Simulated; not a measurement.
# TiNCl (quintet): B2PLYP, RPA-PBE over vertical spin and charge gaps, def2-SVP

Aim: run TiNCl (quintet) with these functionals over vertical spin and charge gaps, and hold them against the top wave-function level at the same points.

Computed with an electronic-structure code, Gaussian basis. Level: def2-SVP, all electrons in the functionals, frozen cores in the correlation of double hybrids and RPA.

Plan: B2PLYP, RPA-PBE, at charge 0, quintet; charge 0, triplet; charge 0, septet; charge 1, quartet; charge 1, sextet.

6 further runs of the same task are left out: 3 for a known fault of the program, 3 set aside as unsound or not needed.

## 1. The geometry

The geometry is a PBE0/def2-TZVP stationary point (not a proven minimum).

3 atoms, charge 0, spin multiplicity 5.

Atoms are counted from 1 here; the program's logs count them from 0.

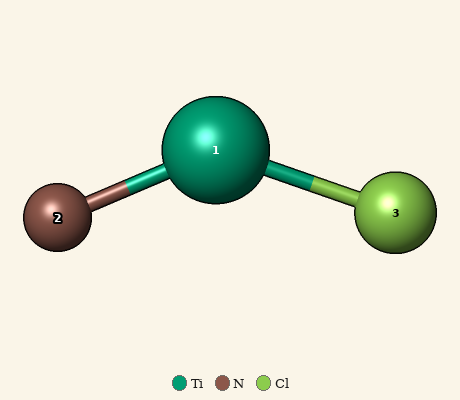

The geometry (titanium teal, nitrogen brown, chlorine green); atoms are numbered from 1 in the order of the file.

No dispersion term is added.

The geometry shown and the zero of energy belong to the point charge 0, quintet. The yardstick, UCCSD(T), and other wave-function levels (R restricted, U unrestricted, valence and pair active spaces) come from earlier runs.

## 2. B2PLYP, charge 0, quintet

in.yaml reads:

```yaml
crystal:
  periodic: [false, false, false]
  atoms:
    - {symbol: Ti, position_ang: [0.000000, -0.336686, -0.531623]}
    - {symbol: N, position_ang: [0.000000, 0.609893, -2.309417]}
    - {symbol: Cl, position_ang: [0.000000, 0.213623, 1.630172]}
basis:
  gaussian: {orbitals: def2-SVP}
magnetization: {spin_polarized: true, initial_magnetization: 4}
hamiltonian: {xc: {name: B2PLYP}}
correlation: {electrons: outside_noble_gas}
```

On the command line:

```console
$ dft run in.yaml --threads 1 --pin off --events-out ev --progress --plain --max-ram 4096MiB --backend cpu
```

The log of the run:

```text
Functional definition: B2PLYP
  name "B2PLYP"
  cite "Grimme, J. Chem. Phys. 124, 034108 (2006) doi:10.1063/1.2148954"
  cite "Becke, Phys. Rev. A 38, 3098 (1988) doi:10.1103/PhysRevA.38.3098"
  cite "Lee, Yang & Parr, Phys. Rev. B 37, 785 (1988) doi:10.1103/PhysRevB.37.785"
  parameter a = 0.53
  parameter c = 0.27
  exchange = (1 - a)*b88_x + a*exact_x
  correlation = (1 - c)*lyp_c + c*(mp2_os + mp2_ss)
648 factors; integrals over basis functions are off by at most 1.1e-3 eV
mean field evaluation 1: about -37099.5061 eV, gradient 1.7e1 eV
mean field evaluation 2: about -37099.5936 eV, gradient 1.7e1 eV
mean field evaluation 4: about -37101.6069 eV, gradient 2.3e0 eV
mean field evaluation 8: about -37101.7735 eV, gradient 3.9e-1 eV
mean field evaluation 16: about -37101.7948 eV, gradient 6.8e-2 eV
mean field evaluation 32: about -37101.7963 eV, gradient 3.8e-3 eV
mean field evaluation 64: about -37101.7965 eV, gradient 2.2e-2 eV
mean field -37101.79629207 eV, -1363.4658652328 hartree, gradient 8.4e-6 eV, S^2 6.009050; 6 other end points of the search recorded, 0 dependent functions left out
15 core orbitals not correlated: weight in the atoms' cores, before any rotation towards them, 0.998 or more for the frozen orbitals, at most 0.001 for the correlated occupied ones
reference -37101.79646128 eV, -1363.4658714513 hartree; 10, 6 occupied and 38, 42 virtual orbitals, 648 factors
second order -9.55103884 eV of doubles, -0.00000000 eV of singles
Total energy: -37104.37524177 eV, -1363.5606398863 hartree
```

It took 19 s on 1 thread of AMD EPYC 7R13, shared host.

From the report: ⟨S²⟩ of the determinant 6.009 (pure quintet: 6.00).

## 3. B2PLYP, charge 0, triplet

Changes to in.yaml since step 2:

```diff
@@ -8,3 +8,3 @@
   gaussian: {orbitals: def2-SVP}
-magnetization: {spin_polarized: true, initial_magnetization: 4}
+magnetization: {spin_polarized: true, initial_magnetization: 2}
 hamiltonian: {xc: {name: B2PLYP}}
```

The command is unchanged.

The log of the run (excerpt; [...] marks lines left out):

```text
Functional definition: B2PLYP
  name "B2PLYP"
  cite "Grimme, J. Chem. Phys. 124, 034108 (2006) doi:10.1063/1.2148954"
  cite "Becke, Phys. Rev. A 38, 3098 (1988) doi:10.1103/PhysRevA.38.3098"
  cite "Lee, Yang & Parr, Phys. Rev. B 37, 785 (1988) doi:10.1103/PhysRevB.37.785"
[...]
648 factors; integrals over basis functions are off by at most 1.1e-3 eV
[...]
mean field -37101.53455137 eV, -1363.4562464395 hartree, gradient 5.8e-9 eV, S^2 2.849647; 21 other end points of the search recorded, 0 dependent functions left out
15 core orbitals not correlated: weight in the atoms' cores, before any rotation towards them, 0.998 or more for the frozen orbitals, at most 0.002 for the correlated occupied ones
reference -37101.53472091 eV, -1363.4562526699 hartree; 9, 7 occupied and 39, 41 virtual orbitals, 648 factors
second order -10.08390401 eV of doubles, -0.00000000 eV of singles
Total energy: -37104.25737499 eV, -1363.5563083619 hartree
```

It took 94 s on 1 thread of AMD EPYC 7R13, shared host; peak memory 0.25 GiB.

From the report: ⟨S²⟩ of the determinant 2.850 (pure triplet: 2.00). The determinant is far from a pure spin state, so its energy mixes those of several spin states (harmless only where they are near-degenerate, as at dissociation).

From charge 0, quintet: +2.7 kcal/mol.

## 4. B2PLYP, charge 0, septet

Changes to in.yaml since step 3:

```diff
@@ -8,3 +8,3 @@
   gaussian: {orbitals: def2-SVP}
-magnetization: {spin_polarized: true, initial_magnetization: 2}
+magnetization: {spin_polarized: true, initial_magnetization: 6}
 hamiltonian: {xc: {name: B2PLYP}}
```

The command is unchanged.

The log of the run (excerpt; [...] marks lines left out):

```text
Functional definition: B2PLYP
  name "B2PLYP"
  cite "Grimme, J. Chem. Phys. 124, 034108 (2006) doi:10.1063/1.2148954"
  cite "Becke, Phys. Rev. A 38, 3098 (1988) doi:10.1103/PhysRevA.38.3098"
  cite "Lee, Yang & Parr, Phys. Rev. B 37, 785 (1988) doi:10.1103/PhysRevB.37.785"
[...]
648 factors; integrals over basis functions are off by at most 1.1e-3 eV
[...]
mean field -37099.07053490 eV, -1363.3656955043 hartree, gradient 7.8e-10 eV, S^2 12.006845; 6 other end points of the search recorded, 0 dependent functions left out
15 core orbitals not correlated: weight in the atoms' cores, before any rotation towards them, 0.993 or more for the frozen orbitals, at most 0.004 for the correlated occupied ones
reference -37099.07068680 eV, -1363.3657010865 hartree; 11, 5 occupied and 37, 43 virtual orbitals, 648 factors
second order -8.10097523 eV of doubles, -0.00000000 eV of singles
Total energy: -37101.25795011 eV, -1363.4460815306 hartree
```

It took 30 s on 1 thread of AMD EPYC 7R13, shared host.

From the report: ⟨S²⟩ of the determinant 12.007 (pure septet: 12.00).

From charge 0, quintet: +71.9 kcal/mol.

## 5. B2PLYP, charge 1, quartet

Changes to in.yaml since step 4:

```diff
@@ -8,3 +8,4 @@
   gaussian: {orbitals: def2-SVP}
-magnetization: {spin_polarized: true, initial_magnetization: 6}
+total_charge: 1
+magnetization: {spin_polarized: true, initial_magnetization: 3}
 hamiltonian: {xc: {name: B2PLYP}}
```

Launched as before.

The log of the run (excerpt; [...] marks lines left out):

```text
Functional definition: B2PLYP
  name "B2PLYP"
  cite "Grimme, J. Chem. Phys. 124, 034108 (2006) doi:10.1063/1.2148954"
  cite "Becke, Phys. Rev. A 38, 3098 (1988) doi:10.1103/PhysRevA.38.3098"
  cite "Lee, Yang & Parr, Phys. Rev. B 37, 785 (1988) doi:10.1103/PhysRevB.37.785"
[...]
648 factors; integrals over basis functions are off by at most 1.1e-3 eV
[...]
mean field -37093.74318212 eV, -1363.1699189007 hartree, gradient 1.7e-11 eV, S^2 3.933257; 6 other end points of the search recorded, 0 dependent functions left out
15 core orbitals not correlated: weight in the atoms' cores, before any rotation towards them, 0.998 or more for the frozen orbitals, at most 0.001 for the correlated occupied ones
reference -37093.74336227 eV, -1363.1699255210 hartree; 9, 6 occupied and 39, 42 virtual orbitals, 648 factors
second order -10.70463790 eV of doubles, -0.00000000 eV of singles
Total energy: -37096.63361450 eV, -1363.2761403314 hartree
```

It took 51 s on 1 thread of AMD EPYC 7R13, shared host.

From the report: ⟨S²⟩ of the determinant 3.933 (pure quartet: 3.75).

From charge 0, quintet: +178.5 kcal/mol.

## 6. B2PLYP, charge 1, sextet

Changes to in.yaml since step 5:

```diff
@@ -9,3 +9,3 @@
 total_charge: 1
-magnetization: {spin_polarized: true, initial_magnetization: 3}
+magnetization: {spin_polarized: true, initial_magnetization: 5}
 hamiltonian: {xc: {name: B2PLYP}}
```

Launched as before.

The log of the run (excerpt; [...] marks lines left out):

```text
Functional definition: B2PLYP
  name "B2PLYP"
  cite "Grimme, J. Chem. Phys. 124, 034108 (2006) doi:10.1063/1.2148954"
  cite "Becke, Phys. Rev. A 38, 3098 (1988) doi:10.1103/PhysRevA.38.3098"
  cite "Lee, Yang & Parr, Phys. Rev. B 37, 785 (1988) doi:10.1103/PhysRevB.37.785"
[...]
648 factors; integrals over basis functions are off by at most 1.1e-3 eV
[...]
mean field -37093.08656753 eV, -1363.1457887596 hartree, gradient 2.9e-6 eV, S^2 8.760444; 7 other end points of the search recorded, 0 dependent functions left out
15 core orbitals not correlated: weight in the atoms' cores, before any rotation towards them, 0.996 or more for the frozen orbitals, at most 0.003 for the correlated occupied ones
reference -37093.08676786 eV, -1363.1457961216 hartree; 10, 5 occupied and 38, 43 virtual orbitals, 648 factors
second order -8.22374118 eV of doubles, -0.00000000 eV of singles
Total energy: -37095.30717798 eV, -1363.2273946884 hartree
```

Wall time 21 s (1 thread of AMD EPYC 7R13, shared host).

From the report: ⟨S²⟩ of the determinant 8.760 (pure sextet: 8.75).

From charge 0, quintet: +209.1 kcal/mol.

## 7. RPA-PBE, charge 0, quintet

in.yaml reads:

```yaml
crystal:
  periodic: [false, false, false]
  atoms:
    - {symbol: Ti, position_ang: [0.000000, -0.336686, -0.531623]}
    - {symbol: N, position_ang: [0.000000, 0.609893, -2.309417]}
    - {symbol: Cl, position_ang: [0.000000, 0.213623, 1.630172]}
basis:
  gaussian: {orbitals: def2-SVP}
magnetization: {spin_polarized: true, initial_magnetization: 4}
hamiltonian: {xc: {name: PBE}}
correlation: {method: rpa, electrons: outside_noble_gas}
```

Same command.

The log of the run (excerpt; [...] marks lines left out):

```text
Functional definition: PBE
  name "PBE"
  cite "Perdew, Burke & Ernzerhof, Phys. Rev. Lett. 77, 3865 (1996) doi:10.1103/PhysRevLett.77.3865"
  parent pbe
[...]
648 factors; integrals over basis functions are off by at most 1.1e-3 eV
[...]
mean field -37103.78916688 eV, -1363.5391020313 hartree, gradient 2.2e-6 eV, S^2 6.006824; 10 other end points of the search recorded, 0 dependent functions left out
15 core orbitals not correlated: weight in the atoms' cores, before any rotation towards them, 0.998 or more for the frozen orbitals, at most 0.001 for the correlated occupied ones
reference -37062.01421845 eV, -1362.0039009924 hartree; 10, 6 occupied and 38, 42 virtual orbitals, 648 factors
Total energy: -37076.86084524 eV, -1362.5495044636 hartree
```

Run time: 22 s. Hardware: 1 thread of AMD EPYC 7R13, shared host.

From the report: ⟨S²⟩ of the determinant 6.007 (pure quintet: 6.00).

## 8. RPA-PBE, charge 0, triplet

Changes to in.yaml since step 7:

```diff
@@ -8,3 +8,3 @@
   gaussian: {orbitals: def2-SVP}
-magnetization: {spin_polarized: true, initial_magnetization: 4}
+magnetization: {spin_polarized: true, initial_magnetization: 2}
 hamiltonian: {xc: {name: PBE}}
```

The command is unchanged.

The log of the run (excerpt; [...] marks lines left out):

```text
Functional definition: PBE
  name "PBE"
  cite "Perdew, Burke & Ernzerhof, Phys. Rev. Lett. 77, 3865 (1996) doi:10.1103/PhysRevLett.77.3865"
  parent pbe
[...]
648 factors; integrals over basis functions are off by at most 1.1e-3 eV
[...]
mean field -37104.40627437 eV, -1363.5617803133 hartree, gradient 8.8e-8 eV, S^2 2.003661; 15 other end points of the search recorded, 0 dependent functions left out
15 core orbitals not correlated: weight in the atoms' cores, before any rotation towards them, 0.998 or more for the frozen orbitals, at most 0.001 for the correlated occupied ones
reference -37059.26698005 eV, -1361.9029418435 hartree; 9, 7 occupied and 39, 41 virtual orbitals, 648 factors
Total energy: -37077.29991355 eV, -1362.5656399266 hartree
```

Wall time 54 s (1 thread of AMD EPYC 7R13, shared host).

From the report: ⟨S²⟩ of the determinant 2.004 (pure triplet: 2.00).

From charge 0, quintet: -10.1 kcal/mol.

## 9. RPA-PBE, charge 0, septet

Changes to in.yaml since step 8:

```diff
@@ -8,3 +8,3 @@
   gaussian: {orbitals: def2-SVP}
-magnetization: {spin_polarized: true, initial_magnetization: 2}
+magnetization: {spin_polarized: true, initial_magnetization: 6}
 hamiltonian: {xc: {name: PBE}}
```

The command is unchanged.

The log of the run (excerpt; [...] marks lines left out):

```text
Functional definition: PBE
  name "PBE"
  cite "Perdew, Burke & Ernzerhof, Phys. Rev. Lett. 77, 3865 (1996) doi:10.1103/PhysRevLett.77.3865"
  parent pbe
[...]
648 factors; integrals over basis functions are off by at most 1.1e-3 eV
[...]
mean field -37100.50257798 eV, -1363.4183221168 hartree, gradient 1.4e-9 eV, S^2 12.004605; 7 other end points of the search recorded, 0 dependent functions left out
15 core orbitals not correlated: weight in the atoms' cores, before any rotation towards them, 0.995 or more for the frozen orbitals, at most 0.003 for the correlated occupied ones
reference -37059.94650145 eV, -1361.9279137944 hartree; 11, 5 occupied and 37, 43 virtual orbitals, 648 factors
Total energy: -37073.96167596 eV, -1362.4429619578 hartree
```

Wall time 48 s (1 thread of AMD EPYC 7R13, shared host).

From the report: ⟨S²⟩ of the determinant 12.005 (pure septet: 12.00).

From charge 0, quintet: +66.9 kcal/mol.

## 10. RPA-PBE, charge 1, quartet

Changes to in.yaml since step 9:

```diff
@@ -8,3 +8,4 @@
   gaussian: {orbitals: def2-SVP}
-magnetization: {spin_polarized: true, initial_magnetization: 6}
+total_charge: 1
+magnetization: {spin_polarized: true, initial_magnetization: 3}
 hamiltonian: {xc: {name: PBE}}
```

Same command.

The log of the run (excerpt; [...] marks lines left out):

```text
Functional definition: PBE
  name "PBE"
  cite "Perdew, Burke & Ernzerhof, Phys. Rev. Lett. 77, 3865 (1996) doi:10.1103/PhysRevLett.77.3865"
  parent pbe
[...]
648 factors; integrals over basis functions are off by at most 1.1e-3 eV
[...]
mean field -37096.27469714 eV, -1363.2629503619 hartree, gradient 1.7e-9 eV, S^2 3.760953; 16 other end points of the search recorded, 0 dependent functions left out
15 core orbitals not correlated: weight in the atoms' cores, before any rotation towards them, 0.998 or more for the frozen orbitals, at most 0.001 for the correlated occupied ones
reference -37053.51849421 eV, -1361.6916888854 hartree; 9, 6 occupied and 39, 42 virtual orbitals, 648 factors
Total energy: -37069.34487128 eV, -1362.2732975152 hartree
```

It took 58 s on 1 thread of AMD EPYC 7R13, shared host.

From the report: ⟨S²⟩ of the determinant 3.761 (pure quartet: 3.75).

From charge 0, quintet: +173.3 kcal/mol.

## 11. RPA-PBE, charge 1, sextet

Changes to in.yaml since step 10:

```diff
@@ -9,3 +9,3 @@
 total_charge: 1
-magnetization: {spin_polarized: true, initial_magnetization: 3}
+magnetization: {spin_polarized: true, initial_magnetization: 5}
 hamiltonian: {xc: {name: PBE}}
```

The command is unchanged.

The log of the run (excerpt; [...] marks lines left out):

```text
Functional definition: PBE
  name "PBE"
  cite "Perdew, Burke & Ernzerhof, Phys. Rev. Lett. 77, 3865 (1996) doi:10.1103/PhysRevLett.77.3865"
  parent pbe
[...]
648 factors; integrals over basis functions are off by at most 1.1e-3 eV
[...]
mean field -37094.34695662 eV, -1363.1921072042 hartree, gradient 9.2e-9 eV, S^2 8.755731; 16 other end points of the search recorded, 0 dependent functions left out
15 core orbitals not correlated: weight in the atoms' cores, before any rotation towards them, 0.997 or more for the frozen orbitals, at most 0.002 for the correlated occupied ones
reference -37053.85159589 eV, -1361.7039301464 hartree; 10, 5 occupied and 38, 43 virtual orbitals, 648 factors
Total energy: -37067.97299258 eV, -1362.2228819029 hartree
```

It took 33 s on 1 thread of AMD EPYC 7R13, shared host.

From the report: ⟨S²⟩ of the determinant 8.756 (pure sextet: 8.75).

From charge 0, quintet: +205.0 kcal/mol.

## 12. Against the wave-function levels

No level is safe as a reference over these points; UCCSD(T) serves as a yardstick only. It comes from earlier runs at the same points. Energies in kcal/mol, counted from charge 0, quintet; blanks weren't run or aren't comparable.

| level | quintet to triplet | quintet to septet | ionisation to the quartet cation | ionisation to the sextet cation |
| --- | --- | --- | --- | --- |
| UCCSD(T) | -8.1 | 63.6 | 171.7 | 195.9 |
| B2PLYP | 2.7 | 71.9 | 178.5 | 209.1 |
| RPA-PBE | -10.1 | 66.9 | 173.3 | 205.0 |

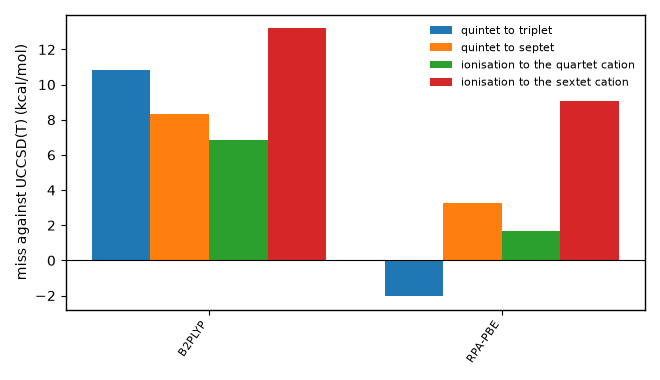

Misses of the gaps against UCCSD(T).

Largest miss and mean time a point (UCCSD(T) took 2.6 min a point; shared hosts):

| level | largest miss (kcal/mol) | where | time a point |
| --- | --- | --- | --- |
| B2PLYP | +13.2 | ionisation to the sextet cation | 43 s |
| RPA-PBE | +9.0 | ionisation to the sextet cation | 43 s |

## 13. What came out

| quantity | value |
| --- | --- |
| quintet to triplet, UCCSD(T) | -8.1 kcal/mol |
| quintet to septet, UCCSD(T) | 63.6 kcal/mol |
| ionisation to the quartet cation, UCCSD(T) | 171.7 kcal/mol |
| ionisation to the sextet cation, UCCSD(T) | 195.9 kcal/mol |
| largest miss, B2PLYP | +13.2 kcal/mol (ionisation to the sextet cation) |
| largest miss, RPA-PBE | +9.0 kcal/mol (ionisation to the sextet cation) |

**Reading.** Of the functionals, RPA-PBE keep the smallest largest miss at the points compared (at most 9.0 kcal/mol) and B2PLYP strays most (13.2 kcal/mol, at ionisation to the sextet cation). B2PLYP clearly breaks the spin symmetry at some points (⟨S²⟩ up to 0.85 above the pure value), so energy there is bought with a mixed spin. Functionals and the yardstick converge differently with the basis, so part of each miss in def2-SVP is the basis. The yardstick itself may be off where one determinant is a poor start.
